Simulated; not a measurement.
# Thermal expansion of RbBr

RbBr in the cubic space group Fm3̄m; a = 7.017 Å. Computed with PBE phonons from the program in the quasi-harmonic approximation.

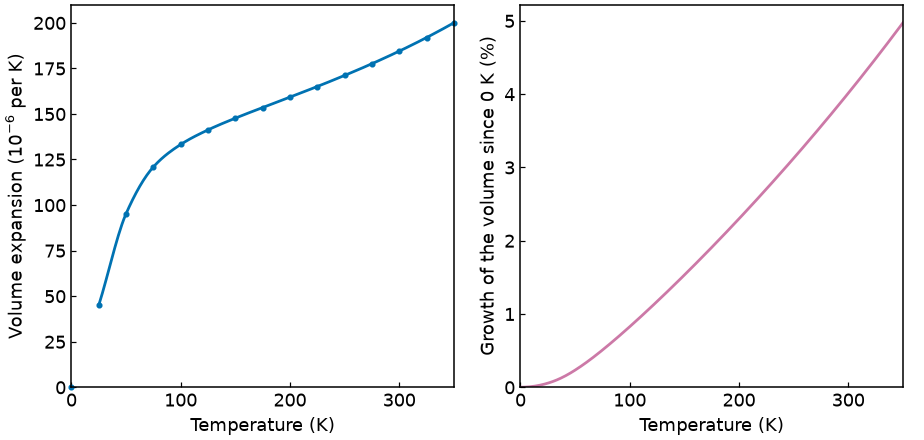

At 300 K the volume grows by 184.5 × 10⁻⁶ per kelvin, which is 61.5 × 10⁻⁶ for a length. From 0 to 350 K the volume grows by 4.97 % in all. These are quasi-harmonic values: phonons at several volumes, no other anharmonic effects.

Cost of the run (DFPT phonons, PBE, RbBr, 2 atoms, k-mesh 8×8×8, cutoff 420 eV, q-mesh 4×4×4): 3.4 min of wall time on 2 threads of Arm Neoverse V1, shared host.
